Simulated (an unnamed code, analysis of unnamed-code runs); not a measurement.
# Hyperfine coupling of Mn2+ on a Ca site in CaF2 (PBE), part 2 of 2

Subject: Mn2+ on a Ca site in CaF2. Wanted: its hyperfine coupling, in one set-up (PBE, 108-site cell, PBE lattice, 420 eV, k: the single point 1/4 1/4 1/4). The model is a cell of 108 host atoms with 1 Ca taken out and 1 Mn put in. The isotropic coupling follows from the spin density at the nucleus, the nuclear g-factor and the total spin. A larger cell tests how far the defect's images disturb the number.

unnamed code; PBE, 108-site cell, PBE lattice, 420 eV, k: the single point 1/4 1/4 1/4.

So far: The starting structure; Relaxation, charge 0.

## (2) Relaxation, charge 0 (continued)

Level of this step: plane-wave PAW DFT, PBE; relaxation of all atoms of a defect supercell (unnamed code).

The steps of the relaxation:

```
step  energy less that of the first step (eV)  largest force component (eV/Å)
   1                                   0.0000                          0.2265
   2                                  -0.0983                          0.0499
   3                                  -0.1051                          0.0242
   4                                  -0.1062                          0.0061
```

Forces are held to the 4 operations that the run works with; a distortion that breaks them can't arise in this run.

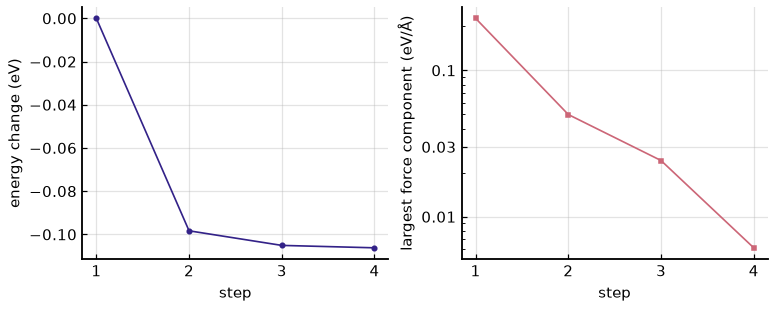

Energy and largest force along the relaxation.

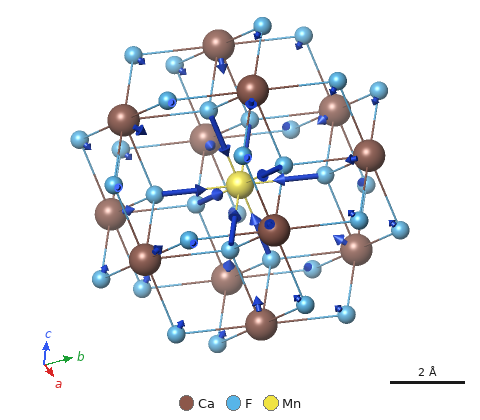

Displacements in the relaxation near the centre, exaggerated; the longest in the cell stands for 0.06 Å.

The atoms that moved most (Å):

| atom | dx | dy | dz | length |
| --- | --- | --- | --- | --- |
| F45 | -0.037 | -0.037 | 0.037 | 0.064 |
| F89 | 0.037 | 0.037 | -0.037 | 0.064 |
| F54 | -0.035 | 0.036 | -0.036 | 0.062 |
| F78 | 0.036 | -0.035 | -0.036 | 0.062 |
| F80 | 0.035 | -0.036 | 0.036 | 0.062 |
| F56 | -0.036 | 0.035 | 0.036 | 0.062 |
| F92 | -0.036 | -0.036 | -0.035 | 0.062 |
| F42 | 0.036 | 0.036 | 0.035 | 0.062 |

Neighbours of Mn91 at the end:

```csv
atom,distance (Å)
F89,2.322
F45,2.322
F78,2.324
F80,2.324
F54,2.324
F56,2.324
F42,2.324
F92,2.324
```

Read from the output:

```yaml
free_energy: -125910.0767 eV
total_moment: 5 μB
integral_of_the_absolute_spin_density: 5.021 μB
spin_contamination: 0.004044
```

The relaxation ends 1.0 meV an atom lower, with a largest force component of 0.0061 eV/Å.

## (3) Contact spin densities

The relaxed structure is kept, and the final numbers are taken at the final level and k-points.

This step: plane-wave PAW DFT, PBE; single point of a defect supercell.

point/input.yaml reads:

```yaml
crystal:
  lattice:
    - [0.0, 8.26565281, 8.26565281]
    - [8.26565281, 0.0, 8.26565281]
    - [11.02087041, 11.02087041, 0.0]
  atoms:
    - { symbol: Ca, position: [-6.0586e-05, 6.0586e-05, 0.0] }
    - { symbol: F, position: [0.083128715, 0.083384525, 0.06283557] }
[... 13 atom lines left out ...]
    - { symbol: Ca, position: [-0.001827833, 0.333262911, 0.25145439] }
[... 25 atom lines left out ...]
    - { symbol: F, position: [0.585464181, 0.252130847, 0.439176788] }
[... 2 atom lines left out ...]
    - { symbol: F, position: [0.585557852, 0.252224519, 0.68248787] }
[... 8 atom lines left out ...]
    - { symbol: F, position: [0.585474635, 0.576826682, 0.439177329] }
[... 1 atom line left out ...]
    - { symbol: F, position: [0.423173318, 0.414525365, 0.560822671] }
[... 21 atom lines left out ...]
    - { symbol: F, position: [0.910160015, 0.252141302, 0.439177329] }
[... 1 atom line left out ...]
    - { symbol: F, position: [0.747858698, 0.089839985, 0.560822671] }
[... 1 atom line left out ...]
    - { symbol: Ca, position: [0.666737089, 0.001827833, 0.74854561] }
[... 6 atom lines left out ...]
    - { symbol: F, position: [0.747775481, 0.414442148, 0.31751213] }
[... 1 atom line left out ...]
    - { symbol: Mn, position: [0.666666667, 0.333333333, 0.5], spin: 5.0 }
    - { symbol: F, position: [0.747869153, 0.414535819, 0.560823212] }
[... 7 atom lines left out ...]
    - { symbol: Ca, position: [0.666596245, 0.664838834, 0.25145439] }
[... 7 atom lines left out ...]
    - { symbol: F, position: [0.916615475, 0.916871285, 0.93716443] }
basis:
  ecutwfc: 420
  xc_grid: 2
hamiltonian:
  xc: pbe
kpoints:
  mp_grid: { grid: [1, 1, 1], shift: [0.25, 0.25, 0.25] }
magnetization:
  spin_polarized: true
  initial_magnetization: 5
  spin_locking: { lock_magnetization: hard }
scf:
  occupations: { method: fermi_dirac, width: 0.01 }
  max_iter: 120
output:
  forces: true
  efg: {}
  eigenvalues: true
checkpoint:
  read: "../relax.run"
```

Run with:

```bash
$ dft run input.yaml --threads 4 --pin off --max-ram 7536MiB --backend cpu --events-out ev --progress --plain --runs-dir out
```

Numbers of over 12 decimals in the logs are rounded to 6 here.

Output:

```text
[...]
Crystal: 108 atoms, lattice volume = 1505.914 Å³
Basis set: ecut = 420 eV, 29551 PW (Γ), exchange–correlation on 160×160×216 points (8 copies of the dense FFT grid, shifted against one another)
Bands: 545, of which v1, the nominal top of the filled ones, is band 435 counted from 1 (434 counted from 0)
Symmetry: 4 space group operations
[...]
k-points: 1
[...]
Starting moments: Σ|m| = 5 μB on 1 of 108 sites; this step starts from the density that it was given
[...]
SCF iter   1: F=—  HF=-125910.076716 eV  |F-HF|=—  |Δ(HF+E_count)|=         —  Δρ=7.29e-7 (↑7.29e-7 ↓6.58e-7)  dr2=2.07e-8  dr2_m=5.17e-10  M=5.000 μB ∫|m|=5.021 μB  β_m=0.30  ethr=7.54e-12  ⟨swp⟩=6.0  Hψ=2678  notcnv=0
[...]
atom  54  F  V_zz =    +2.116920   η = 0.0031   by run symmetry: allowed
[...]
atom  56  F  V_zz =    +2.116920   η = 0.0031   by run symmetry: allowed
[...]
atom  78  F  V_zz =    +2.116920   η = 0.0031   by run symmetry: allowed
[...]
atom  80  F  V_zz =    +2.116920   η = 0.0031   by run symmetry: allowed
[...]
atom  89  F  V_zz =    +2.126784   η = 0.0049   by run symmetry: allowed
[...]
atom  91  Mn V_zz =    -0.012681   η = 0.0519   by run symmetry: allowed
[...]
atom  92  F  V_zz =    +2.124036   η = 0.0063   by run symmetry: allowed
[...]
--- Band table (eV) ---
[...]
[key lines of the parts left out:]
SCF converged after 2 iterations
Magnetization: 5.0000 μB (437.0000 up, 432.0000 down)
Free energy (F): -125910.076716 eV
Fermi energy:    7.136325 (↑ 7.733103, ↓ 5.996114) eV
```

The job ended after 40 s (4 threads of Arm Neoverse V1, shared host; peak memory 5.6 GiB).

Read from the output:

| Quantity | Value |
| --- | --- |
| free energy | -125910.0767 eV |
| total moment | 5 μB |
| integral of the absolute spin density | 5.021 μB |
| spin contamination | 0.004044 |

The largest moments in the atoms' spheres: Mn91 4.40, F45 0.02, F89 0.02, F92 0.02, F42 0.02, F78 0.02 μB.

Contact couplings A = (2/3) μ0 ge μB gN μN ρs / (2S h), for each element's most abundant magnetic isotope:

```csv
atom,isotope,distance from the centre (Å),contact spin density (e/Å³),A (MHz)
Mn91,55Mn,0.00,-5.27,-172.6
F45,19F,2.32,0.263,32.8
F89,19F,2.32,0.263,32.8
F54,19F,2.32,0.262,32.7
F56,19F,2.32,0.262,32.7
F78,19F,2.32,0.262,32.7
F80,19F,2.32,0.262,32.7
F42,19F,2.32,0.262,32.6
F92,19F,2.32,0.262,32.6
F8,19F,4.56,0.00103,0.1
```

## (4) Summary of results

* 55Mn, isotropic: -172.6 MHz
* integral of the absolute spin density: 5.02 μB
* time of the whole chain: 4.5 min on 4 threads

**Reading.** 55Mn, isotropic: computed -172.6 MHz, measured -293.2 MHz; 120.6 MHz (41 %) smaller in size than the measurement. Only the isotropic (Fermi contact) part is computed, with core polarisation; no vibrational averaging.

[Logs are printed without paths, hosts, clocks, repeated set-up lines and the standing remarks that a program may print on its own settings, such as how far it seeks lower states.]

[Hosts, paths, dates, database ids (printed as entryN), source tags and the programs' standing remarks are cut or masked in the printed files.]

[For some hosts the program warned that the k-mesh of the response run may be too coarse for force constants and the static dielectric constant; such warnings are not shown here.]
